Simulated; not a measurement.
Single-point calculation of In2O3

The run: single-point calculation of In2O3 (R-3c, 10 atoms in the cell). Method and program: DFT PBEsol, scalar-relativistic, plane waves, PAW, no spin polarisation.

The structure derives from a Materials Project entry. Figures and captions count atoms from 1; the log counts them from 0 in places.

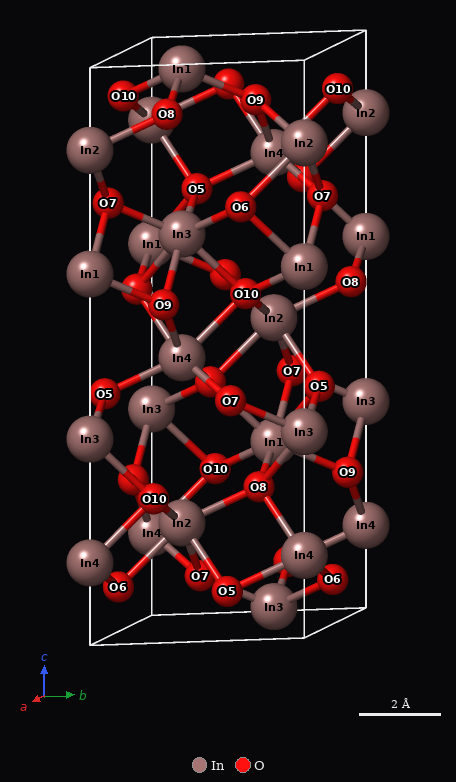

*The structure as given in the input (ball-and-stick view of the cell 3 times as large as that of the calculation, set on its symmetry axes, seen slightly off an axis; atoms are numbered from 1 in the order of the input). An atom can appear more than once, as a periodic image.*

### Input file
```yaml
crystal:
  lattice:
    - [2.7581043173, 1.59239227, 4.8636867567]
    - [-2.7581043173, 1.59239227, 4.8636867567]
    - [0.0, -3.18478454, 4.8636867567]
  atoms:
    - { symbol: In, position: [0.642884, 0.642884, 0.642884] }
    - { symbol: In, position: [0.857116, 0.857116, 0.857116] }
    - { symbol: In, position: [0.357116, 0.357116, 0.357116] }
    - { symbol: In, position: [0.142884, 0.142884, 0.142884] }
    - { symbol: O, position: [0.0464953, 0.75, 0.4535047] }
    - { symbol: O, position: [0.75, 0.4535047, 0.0464953] }
    - { symbol: O, position: [0.4535047, 0.0464953, 0.75] }
    - { symbol: O, position: [0.9535047, 0.25, 0.5464953] }
    - { symbol: O, position: [0.5464953, 0.9535047, 0.25] }
    - { symbol: O, position: [0.25, 0.5464953, 0.9535047] }
basis:
  ecutwfc: 420
kpoints:
  mp_grid: { grid: [6, 6, 6] }
hamiltonian:
  xc: pbesol
scf:
  occupations: { method: gaussian, width: 0.1 }
output:
  forces: true
  stress: true
  eigenvalues: true
```

Run on 8 threads of Arm Neoverse V2, 24 GiB of memory available, shared host.

Launched with:
```bash
dft run input.yaml --threads 8 --pin off --max-ram 16384MiB --backend cpu --events-out ev --progress --plain --runs-dir out
```

### Output
```
Engine: dft, aarch64-unknown-linux-gnu
Pseudopotentials: kind: paw
Pseudopotential: In, paw, valence charge 13, recommended cutoff 420 eV (normal), In.paw
Pseudopotential: O, paw, valence charge 6, recommended cutoff 420 eV (normal), O.paw
Functional definition: PBEsol
  exchange = pbesol_x
  correlation = pbesol_c
Crystal: 10 atoms, lattice volume = 128.167 Å³
Basis set: ecut = 420 eV, 2519 PW (Γ), exchange–correlation on 80×80×80 points (8 copies of the dense FFT grid, shifted against one another)
Bands: 54, of which v1, the nominal top of the filled ones, is band 44 counted from 1 (43 counted from 0)
Symmetry: 12 space group operations
Space group: R-3c (ITA 167), of the structure as read, at distance tolerance 5.0e-5 Å
k-points: 32 of 216
Non-local potential: In, projectors of the file, l = 0: 2, l = 1: 2, l = 2: 2, l = 3: 2
Non-local potential: O, projectors of the file, l = 0: 2, l = 1: 2, l = 2: 1
PAW form: soft (Blöchl's): semilocal exchange-correlation on the pseudo side does not see the compensation charge
PAW frozen core: In, regenerated for the run's functional, and the local potential with it (the file was generated under x = pbe(κ = 0.804, μ = 0.2195149727645171), c = pbe(β = 0.06672455060314922))
PAW frozen core: O, regenerated for the run's functional, and the local potential with it (the file was generated under x = pbe(κ = 0.804, μ = 0.2195149727645171), c = pbe(β = 0.06672455060314922))
PAW one-centre angular grid: In, 590 points (default); XC on 64 Gauss nodes
PAW one-centre angular grid: O, 110 points (default); XC on 64 Gauss nodes
Initial density: superposition of atomic densities (neutral atoms: chi_scale 0, normalization atom), corrected by the library's trained network
Initial wavefunctions: pseudopotential atomic-orbital guess
Functional: x = pbesol(κ = 0.804, μ = 0.12345679012345678), c = pbesol(β = 0.046)
SCF iter   1: F=—  HF=-25467.660167 eV  |F-HF|=—  |Δ(HF+E_count)|=         —  Δρ=1.67e-2  dr2=2.91e-1  ethr=1.77e-3  ⟨swp⟩=6.0  Hψ=6964  notcnv=0  defer=24
preconditioner: auto → Resta (q_TF=auto, 2.563 Å⁻¹)  ε∞=4.7  [insulator: Δε(μ)=0.937 eV  Ē_g=16.077 eV  σ=0.100 eV  W_gap=1.00  n_scr=32 (ndim 8)  ℏωp=30.8 eV  f_vac=0.023  D(μ)=0.00/eV (n_scr^D=0)  ε∞_Penn≈4.7]
SCF iter   2: F=—  HF=-25467.581722 eV  |F-HF|=—  |Δ(HF+E_count)|=   7.84e-2  Δρ=3.09e-3  dr2=5.90e-3  ethr=3.31e-4  ⟨swp⟩=2.0  Hψ=2659  notcnv=0  defer=147
SCF iter   3: F=—  HF=-25467.580304 eV  |F-HF|=—  |Δ(HF+E_count)|=   1.42e-3  Δρ=1.22e-3  dr2=1.30e-3  ethr=6.70e-6  ⟨swp⟩=2.1  Hψ=2744  notcnv=0  defer=83
automatic band count: iteration 3 solves 52 bands in place of 54: the levels show a gap, and the empty bands left out lie too high to hold charge; the band table lists the bands solved (type scf.n_extra_bands for more)
SCF iter   4: F=—  HF=-25467.580211 eV  |F-HF|=—  |Δ(HF+E_count)|=   9.33e-5  Δρ=3.92e-4  dr2=1.64e-4  ethr=1.47e-6  ⟨swp⟩=2.0  Hψ=2228  notcnv=0  defer=83
SCF iter   5: F=—  HF=-25467.580229 eV  |F-HF|=—  |Δ(HF+E_count)|=   1.82e-5  Δρ=5.85e-5  dr2=6.73e-6  ethr=1.87e-7  ⟨swp⟩=2.0  Hψ=2838  notcnv=0  defer=83
SCF iter   6: F=—  HF=-25467.580235 eV  |F-HF|=—  |Δ(HF+E_count)|=   5.32e-6  Δρ=8.39e-6  dr2=1.36e-7  ethr=7.65e-9  ⟨swp⟩=2.2  Hψ=2425  notcnv=0  defer=83
SCF iter   7: F=-25467.580235 eV  HF=-25467.580235 eV  |F-HF|=4.58e-9  |Δ(HF+E_count)|=   1.04e-7  Δρ=1.94e-6  dr2=6.62e-9  ethr=1.14e-10  ⟨swp⟩=9.2  Hψ=6304  notcnv=0
SCF 1 converged in 7 iterations: F = -25467.580235 eV  dr2 = 6.62e-9
  greatest PAW one-centre occupation: 0.990 electrons in one spin orbital (limit 2), on the In atom at site 2 (counted from 0), in its partial waves of l = 2
SCF converged after 7 iterations
Free energy (F): -25467.580235 eV
Harris-Foulkes:  -25467.580235 eV  (|F-HF|=4.58e-9)
Internal energy: -25467.580235 eV  (E = F + TS)
E sigma→0 (E₀):  -25467.580235 eV
Fermi energy:    9.153910 eV
--- Per-component energies (eV) ---
  E_band       = 9.415915
  E_kinetic    = 2028.225714
  E_local      = -5915.273839  (includes V_loc(G=0)·N_el)
  E_nonlocal   = 1780.145652
  E_hartree    = 2264.802474
  E_xc         = -1284.065566
  E_vxc        = -953.049163  (∫ρ·V_xc dr)
  E_paw        = -17273.426834  (= ΣΔE_a)
  E_vpaw       = -1460.252785  (= ΣTr[D̂ρ^β])
  E_aug_tail   = 0.014349  (compensation charges beyond the density's cutoff)
  E_ewald      = -7069.157523
  E_core_change = 1.155337  (= ΣΔE_core)
  E_smearing   = -0.000000  (= −TS)
  E_closure    = 0.000000  (closes the sum)
  Σ components = -25467.580235   (vs F -25467.580235, Δ=0.00e0)
--- Forces (eV/Å), atoms counted from 1 ---
  atom   1  In     0.00000000     0.00000000    -0.00497680
  atom   2  In     0.00000000     0.00000000     0.00497680
  atom   3  In    -0.00000000     0.00000000     0.00497680
  atom   4  In    -0.00000000     0.00000000    -0.00497680
  atom   5  O     -0.01546805    -0.02679145     0.00000000
  atom   6  O     -0.01546805     0.02679145    -0.00000000
  atom   7  O      0.03093610    -0.00000000     0.00000000
  atom   8  O      0.01546805     0.02679145    -0.00000000
  atom   9  O     -0.03093610    -0.00000000     0.00000000
  atom  10  O      0.01546805    -0.02679145     0.00000000
  max |Σ_I F_I| component: 3.47e-18 eV/Å
--- Stress (GPa, compression-positive) ---
       -0.707099       0.000000      -0.000000
        0.000000      -0.707099       0.000000
        0.000000       0.000000      -0.887302
  P = ⅓ Tr σ = -0.7672 GPa (-7.672 kbar)
--- Band table (eV; the first three rows and the last of 32) ---
  k-point 0: bands = ["-8.9026", "-8.0121", "-8.0121", "-7.7973", "-7.7973", "-7.7123", "-3.6740", "-3.6740", "-3.5222", "-3.5208", "-3.5208", "-3.3886", "-3.3653", "-3.3653", "-3.3222", "-3.3222", "-3.2690", "-3.2690", "-3.1611", "-3.1535", "-3.1535", "-3.1382", "-2.8599", "-2.8599", "-2.1534", "-2.1534", "2.9200", "3.2892", "4.5588", "4.5588", "5.2815", "5.5943", "5.9554", "5.9554", "6.1329", "7.8268", "7.8268", "8.0976", "8.2190", "8.2190", "8.3367", "8.3367", "8.5464", "8.5464", "9.6883", "13.9668", "14.6671", "15.7230", "17.5772", "17.5772", "17.6765", "17.9671"]
  k-point 1: bands = ["-8.8257", "-8.0031", "-7.9973", "-7.8663", "-7.8140", "-7.7383", "-3.6569", "-3.6442", "-3.5465", "-3.5271", "-3.4977", "-3.4078", "-3.3545", "-3.3494", "-3.3411", "-3.3253", "-3.2802", "-3.2664", "-3.1757", "-3.1509", "-3.1475", "-3.0746", "-2.8865", "-2.8440", "-2.2686", "-2.1915", "3.0390", "3.2800", "4.2314", "4.9297", "5.0879", "5.7778", "6.0744", "6.3521", "6.5672", "7.0395", "7.7055", "7.7461", "8.0859", "8.1023", "8.3205", "8.3884", "8.4013", "8.5426", "10.5955", "14.2766", "14.5264", "15.4402", "16.5934", "17.1868", "17.9650", "18.0371"]
  k-point 2: bands = ["-8.6169", "-8.0641", "-7.9696", "-7.9536", "-7.8589", "-7.8030", "-3.6339", "-3.5960", "-3.5407", "-3.5168", "-3.4735", "-3.4284", "-3.3910", "-3.3708", "-3.3340", "-3.3251", "-3.2725", "-3.2501", "-3.2136", "-3.1502", "-3.1440", "-2.9966", "-2.8562", "-2.7980", "-2.4966", "-2.3265", "3.2980", "3.5214", "3.7910", "4.9685", "5.5112", "5.9055", "6.0771", "6.5456", "6.9331", "7.0583", "7.3437", "7.3932", "7.9262", "7.9589", "7.9841", "8.0632", "8.4614", "8.5974", "12.0192", "14.2977", "14.4394", "14.7292", "16.2516", "16.8262", "17.7275", "18.4133"]
  k-point 31: bands = ["-8.3453", "-8.3453", "-7.9074", "-7.9074", "-7.9074", "-7.9074", "-3.5717", "-3.5717", "-3.5567", "-3.5567", "-3.5567", "-3.5567", "-3.3876", "-3.3876", "-3.3876", "-3.3876", "-3.1685", "-3.1685", "-3.1685", "-3.1685", "-3.0512", "-3.0512", "-2.5931", "-2.5931", "-2.5931", "-2.5931", "3.5816", "3.5816", "4.9534", "4.9534", "5.6774", "5.6774", "5.6774", "5.6774", "6.6011", "6.6011", "7.4995", "7.4995", "7.4995", "7.4995", "8.4065", "8.4065", "8.4065", "8.4065", "12.8423", "12.8423", "15.5827", "15.5827", "16.7209", "16.7209", "18.1496", "18.1496"]
```

### Results in brief

| quantity | value |
| --- | --- |
| outcome | converged |
| space group (tolerance 0.01 Å) | R-3c (167) |
| electrons treated | 88 |
| free energy | −25467.5802 eV |
| Fermi energy | 9.154 eV |
| gap on the k-point mesh | 1.09 eV |
| pressure | −0.77 GPa |
| largest force (length of the vector) | 0.031 eV/Å |
| wall time | 1.8 s (CPU time 12 s) |
| peak memory | 0.67 GiB |
